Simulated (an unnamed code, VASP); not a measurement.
## GaP: VASP beside the unnamed code

Wanted: the spread between two codes on one cell, functional and k mesh.

Method: plane waves, with VASP 6.6.1 beside it; elastic constants at LDA, in the unnamed code.

## 1. The structure

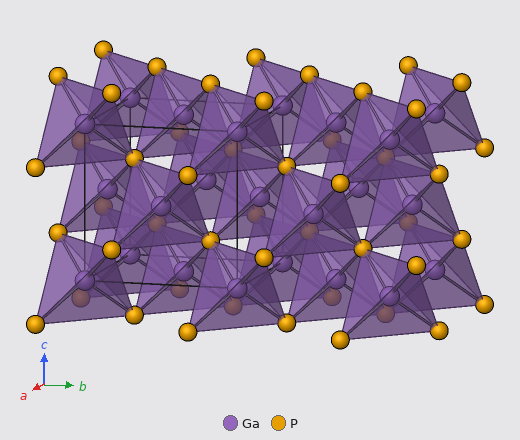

The starting structure, seen slightly off an axis (gallium purple, phosphorus orange). 1×2×1 cells are drawn. This picture shows the conventional cell, with its axes. Some periodic images of atoms are drawn too.

## 2. VASP: elastic constants, LDA

Elastic constants are differences of stresses under small strains, so they test the stress and the mesh.

Lines of VASP's logs that name or quote its potential files are left out.

INCAR reads:

```
SYSTEM = GaP
PREC = Accurate
ENCUT = 700
EDIFF = 1E-08
NELM = 100
ISMEAR = 0
SIGMA = 0.03
LREAL = .FALSE.
ALGO = Normal
GGA = CA
NBANDS = 15
LORBIT = 11
LWAVE = .FALSE.
LCHARG = .FALSE.
KPAR = 4
IBRION = 6
NFREE = 2
POTIM = 0.015
ISIF = 3
NSW = 1
```

POSCAR reads:

```
GaP
1.0
    0.0000000000      2.6967765101      2.6967765101
    2.6967765101      0.0000000000      2.6967765101
    2.6967765101      2.6967765101      0.0000000000
Ga P
1 1
Direct
    0.0000000000      0.0000000000      0.0000000000
    0.7500000000      0.7500000000      0.7500000000
```

KPOINTS reads:

```
Automatic mesh
0
Gamma
8 8 8
0 0 0
```

PAW data sets: Ga_d and P (LDA family, release 64).

Launch:

```bash
> mpirun -np 4 vasp_std
```

Numbers of over 12 decimals in the logs are rounded to 6 here.

The program printed:

```text
[banner, memory and clock lines left out]
running    4 mpi-ranks, on    1 nodes
 distrk:  each k-point on    1 cores,    4 groups
 distr:  one band on    1 cores,    1 groups

 POSCAR found type information on POSCAR GaP
 POSCAR found :  2 types and       2 ions
 LDA part: xc-table for (Slater(with rela. corr.)+CA(PZ))
 , standard interpolation
 POSCAR, INCAR and KPOINTS ok, starting setup
 FFT: planning ... GRIDC
 FFT: planning ... GRID_SOFT
 FFT: planning ... GRID
 WAVECAR not read
 entering main loop
       N       E                     dE             d eps       ncg     rms          rms(c)
DAV:   1     0.876359885500E+02    0.87636E+02   -0.10559E+04   910   0.206E+03
DAV:   2    -0.354168193858E+01   -0.91178E+02   -0.87558E+02   933   0.351E+02
DAV:   3    -0.106527745172E+02   -0.71111E+01   -0.70749E+01  1115   0.752E+01
DAV:   4    -0.107824611783E+02   -0.12969E+00   -0.12962E+00  1015   0.107E+01
DAV:   5    -0.107848585494E+02   -0.23974E-02   -0.23971E-02  1180   0.128E+00    0.448E+00
DAV:   6    -0.105062233343E+02    0.27864E+00   -0.38865E-01  1340   0.114E+01    0.288E+00
DAV:   7    -0.104556090735E+02    0.50614E-01   -0.93542E-02  1149   0.225E+00    0.107E+00
DAV:   8    -0.104509501744E+02    0.46589E-02   -0.12291E-02  1074   0.130E+00    0.207E-01
DAV:   9    -0.104509131516E+02    0.37023E-04   -0.10493E-03  1278   0.429E-01    0.642E-02
DAV:  10    -0.104509106616E+02    0.24900E-05   -0.52604E-05  1356   0.877E-02    0.257E-02
DAV:  11    -0.104509166640E+02   -0.60024E-05   -0.86463E-06  1124   0.453E-02    0.735E-03
DAV:  12    -0.104509164637E+02    0.20027E-06   -0.51572E-07  1162   0.832E-03    0.502E-03
DAV:  13    -0.104509164390E+02    0.24709E-07   -0.19192E-07  1122   0.454E-03    0.870E-04
DAV:  14    -0.104509164385E+02    0.45566E-09   -0.83532E-09   736   0.110E-03
   1 F= -.10450916E+02 E0= -.10450916E+02  d E =-.171608E-11
[... from here on, the cycles between the ionic steps are left out ...]
   2 F= -.10447038E+02 E0= -.10447038E+02  d E =-.745366E-11
   3 F= -.10446952E+02 E0= -.10446952E+02  d E =-.295042E-12
   9 F= -.10448267E+02 E0= -.10448267E+02  d E =-.149635E-15
  10 F= -.10448267E+02 E0= -.10448267E+02  d E =-.150193E-15
  11 F= -.10448267E+02 E0= -.10448267E+02  d E =-.149702E-15
  12 F= -.10448267E+02 E0= -.10448267E+02  d E =-.150226E-15
  13 F= -.10448267E+02 E0= -.10448267E+02  d E =-.149738E-15
  14 F= -.10449742E+02 E0= -.10449742E+02  d E =-.207858E-19
  15 F= -.10449742E+02 E0= -.10449742E+02  d E =-.208401E-19
  16 F= -.10449739E+02 E0= -.10449739E+02  d E =-.208070E-19
 Finite differences progress:
  Degree of freedom:   8/  8
  Displacement:        1/  2
  Total:              15/ 16
 bond charge predicted
       N       E                     dE             d eps       ncg     rms          rms(c)
DAV:   1    -0.104480066171E+02    0.17322E-02   -0.26536E-01  2864   0.229E+00    0.177E-01
DAV:   2    -0.104498522879E+02   -0.18457E-02   -0.21524E-02  3780   0.953E-01    0.883E-02
DAV:   3    -0.104497468629E+02    0.10542E-03   -0.44354E-04  3723   0.190E-01    0.322E-02
DAV:   4    -0.104497395808E+02    0.72821E-05   -0.62477E-05  3734   0.754E-02    0.783E-03
DAV:   5    -0.104497387914E+02    0.78944E-06   -0.11013E-05  3228   0.270E-02    0.535E-03
DAV:   6    -0.104497388851E+02   -0.93727E-07   -0.52074E-07  3734   0.601E-03    0.184E-03
DAV:   7    -0.104497388464E+02    0.38653E-07   -0.13644E-07  3556   0.273E-03    0.228E-04
DAV:   8    -0.104497388490E+02   -0.25811E-08   -0.23602E-08  3348   0.969E-04
  17 F= -.10449739E+02 E0= -.10449739E+02  d E =-.208085E-19
 Finite differences progress:
  Degree of freedom:   8/  8
  Displacement:        2/  2
  Total:              16/ 16
```

Hardware: 4 MPI ranks of Intel Xeon Platinum 8259CL at 2.50GHz (Skylake/Cascade Lake), shared host.

OUTCAR, selected parts (step 2):

```text
ion  position               nearest neighbor table
   1  0.000  0.000  0.000-   2 2.34   2 2.34   2 2.34   2 2.34
   2  0.750  0.750  0.750-   1 2.34   1 2.34   1 2.34   1 2.34

  LATTYP: Found a face centered cubic cell.
 ALAT       =     5.3935530202

 Subroutine GETGRP returns: Found 24 space group operations
 (whereof 24 operations were pure point group operations)

The static configuration has the point symmetry T_d .

 Found     29 irreducible k-points:

   k-points           NKPTS =     29   k-points in BZ     NKDIM =     29   number of bands    NBANDS=     15

   dimension x,y,z NGX =    36 NGY =   36 NGZ =   36
   dimension x,y,z NGXF=    72 NGYF=   72 NGZF=   72

   ENCUT  =  700.0 eV  51.45 Ry    7.17 a.u.   8.23  8.23  8.23*2*pi/ulx,y,z

   NELECT =      18.0000    total number of electrons

 k-points in reciprocal lattice and weights: Automatic mesh
   0.00000000  0.00000000  0.00000000       0.002
   0.12500000  0.00000000  0.00000000       0.016
   0.25000000  0.00000000  0.00000000       0.016
   0.37500000  0.00000000  0.00000000       0.016
   0.50000000  0.00000000  0.00000000       0.008
   0.12500000  0.12500000  0.00000000       0.012
   0.25000000  0.12500000  0.00000000       0.047
   0.37500000  0.12500000  0.00000000       0.047
   0.50000000  0.12500000  0.00000000       0.047
[...]
-0.37500000  0.50000000  0.12500000       0.023
  -0.25000000  0.50000000  0.25000000       0.012

 average (electrostatic) potential at core
       1 -66.2748       2 -84.3207

 E-fermi :   5.0590

 k-point     1 :       0.0000    0.0000    0.0000
  band No.  band energies     occupation
    ...
      5      -9.8218      2.00000
      6      -7.9155      2.00000
      7       4.7876      2.00000
      8       4.8356      2.00000
      9       4.8815      2.00000
     10       6.7343      0.00000
     11       8.5923      0.00000
     12       8.6182      0.00000
     13       8.6466      0.00000
     14      13.4696      0.00000
    ...

 k-point     2 :       0.1250    0.0000    0.0000
  band No.  band energies     occupation
    ...
      5      -9.8218      2.00000
      6      -7.7050      2.00000
      7       3.1832      2.00000
      8       4.5454      2.00000
      9       4.6085      2.00000
     10       7.2939      0.00000
     11       8.9655      0.00000
     12       9.0127      0.00000
     13       9.2579      0.00000
     14      14.0015      0.00000
    ...

 k-point     3 :       0.2500    0.0000    0.0000
  band No.  band energies     occupation
    ...
      5      -9.8203      2.00000
      6      -7.1072      2.00000
      7       0.8584      2.00000
      8       4.0934      2.00000
      9       4.1577      2.00000
     10       6.9322      0.00000
     11       9.4613      0.00000
     12       9.5350      0.00000
     13      11.1926      0.00000
     14      13.7988      0.00000
    ...

  Total        0.0003250      0.0030027      0.0030027      0.0000000     -0.1207330      0.0000000
  in kB        0.0132761      0.1226489      0.1226489      0.0000000     -4.9314158      0.0000000
  external PRESSURE =       0.0861913 kB  Pullay stress =       0.0000000 kB

  energy-cutoff  :      700.00
  volume of cell :       39.23
      direct lattice vectors                 reciprocal lattice vectors
     0.000000000  2.696776510  2.696776510    -0.185406539  0.185406539  0.185406539
     2.696776510  0.000000000  2.696776510     0.185406539 -0.185406539  0.185406539
     2.696776510  2.696776510  0.000000000     0.185406539  0.185406539 -0.185406539

 POSITION                                       TOTAL-FORCE (eV/Angst)
 -----------------------------------------------------------------------------------
      0.00000      0.00000      0.00000        -0.157020     -0.000000     -0.000000
      4.03016      4.04516      4.04516         0.157020      0.000000      0.000000
 -----------------------------------------------------------------------------------
    total drift:                               -0.000026      0.000000      0.000000

  FREE ENERGIE OF THE ION-ELECTRON SYSTEM (eV)
  ---------------------------------------------------
  free  energy   TOTEN  =       -10.4497388490 eV

  energy  without entropy=      -10.4497388490  energy(sigma->0) =      -10.44973885

  SYMMETRIZED ELASTIC MODULI (kBar)
 Direction    XX          YY          ZZ          XY          YZ          ZX
 --------------------------------------------------------------------------------
 XX        1421.5885    638.1659    638.1659      0.0000     -0.0000      0.0000
 YY         638.1659   1421.5885    638.1659     -0.0000     -0.0000      0.0000
 ZZ         638.1659    638.1659   1421.5885     -0.0000      0.0000     -0.0000
 XY           0.0000     -0.0000     -0.0000    963.8222      0.0000      0.0000
 YZ          -0.0000     -0.0000      0.0000      0.0000    963.8222      0.0000
 ZX           0.0000      0.0000     -0.0000      0.0000      0.0000    963.8222
 --------------------------------------------------------------------------------

 Eigenvectors and eigenvalues of the dynamical matrix
 ----------------------------------------------------

   1 f  =   10.920435 THz    68.615117 2PiTHz  364.266504 cm-1    45.163270 meV
             X         Y         Z           dx          dy          dz
      0.000000  0.000000  0.000000    -0.000000   -0.554431    0.000000
      4.045165  4.045165  4.045165     0.000000    0.832229    0.000000

   2 f  =   10.920435 THz    68.615117 2PiTHz  364.266504 cm-1    45.163270 meV
             X         Y         Z           dx          dy          dz
      0.000000  0.000000  0.000000     0.000000    0.000000   -0.554431
      4.045165  4.045165  4.045165     0.000000   -0.000000    0.832229

   3 f  =   10.920435 THz    68.615117 2PiTHz  364.266504 cm-1    45.163270 meV
             X         Y         Z           dx          dy          dz
      0.000000  0.000000  0.000000     0.554431   -0.000000    0.000000
      4.045165  4.045165  4.045165    -0.832229    0.000000   -0.000000

   4 f/i=    0.002389 THz     0.015010 2PiTHz    0.079687 cm-1     0.009880 meV
             X         Y         Z           dx          dy          dz
      0.000000  0.000000  0.000000    -0.112999   -0.756723   -0.327426
      4.045165  4.045165  4.045165    -0.075280   -0.504129   -0.218131

   5 f/i=    0.002389 THz     0.015010 2PiTHz    0.079687 cm-1     0.009880 meV
             X         Y         Z           dx          dy          dz
      0.000000  0.000000  0.000000     0.818749   -0.063941   -0.134786
      4.045165  4.045165  4.045165     0.545451   -0.042597   -0.089794

   6 f/i=    0.002389 THz     0.015010 2PiTHz    0.079687 cm-1     0.009880 meV
             X         Y         Z           dx          dy          dz
      0.000000  0.000000  0.000000    -0.097401    0.340423   -0.753147
      4.045165  4.045165  4.045165    -0.064888    0.226790   -0.501747

 ELASTIC MODULI CONTR FROM IONIC RELAXATION (kBar)
 Direction    XX          YY          ZZ          XY          YZ          ZX
 --------------------------------------------------------------------------------
 XX          -0.0000     -0.0000     -0.0000     -0.0000     -0.0000      0.0000
 YY          -0.0000     -0.0000     -0.0000     -0.0000     -0.0000     -0.0000
 ZZ          -0.0000     -0.0000     -0.0000     -0.0000     -0.0000      0.0000
 XY          -0.0000     -0.0000     -0.0000   -253.2886      0.0000      0.0000
 YZ          -0.0000     -0.0000     -0.0000      0.0000   -253.2886      0.0000
 ZX           0.0000     -0.0000      0.0000      0.0000      0.0000   -253.2886
 --------------------------------------------------------------------------------

 TOTAL ELASTIC MODULI (kBar)
 Direction    XX          YY          ZZ          XY          YZ          ZX
 --------------------------------------------------------------------------------
 XX        1421.5885    638.1659    638.1659      0.0000     -0.0000      0.0000
 YY         638.1659   1421.5885    638.1659     -0.0000     -0.0000     -0.0000
 ZZ         638.1659    638.1659   1421.5885     -0.0000      0.0000      0.0000
 XY           0.0000     -0.0000     -0.0000    710.5336      0.0000      0.0000
 YZ          -0.0000     -0.0000      0.0000      0.0000    710.5336      0.0000
 ZX           0.0000     -0.0000      0.0000      0.0000      0.0000    710.5336
 --------------------------------------------------------------------------------

 total charge
# of ion       s       p       d       tot
------------------------------------------
    1        0.877   0.895  10.018  11.790
    2        1.022   1.533   0.000   2.555
--------------------------------------------------
tot          1.899   2.428  10.018  14.345

[... 3 further parts left out ...]
```

CONTCAR:

```
GaP
   1.00000000000000
     0.0000000000000000    2.6967765100999999    2.6967765100999999
     2.6967765100999999    0.0000000000000000    2.6967765100999999
     2.6967765100999999    2.6967765100999999    0.0000000000000000
  Ga              P
     1     1
Direct
     0.0000000000000000    0.0000000000000000    0.0000000000000000
     0.7527810980894823    0.7472189019105177    0.7472189019105175
```

(Continued in part 2 of 2.)

[Lines on the potential files, build, host, timing and source positions are cut from VASP's logs without a mark.]

[Logs are printed without paths, hosts, clocks, repeated set-up lines and the standing remarks that a program may print on its own settings, such as how far it seeks lower states.]

[Hosts, paths, dates, database ids (printed as entryN), source tags and the programs' standing remarks are cut or masked in the printed files.]
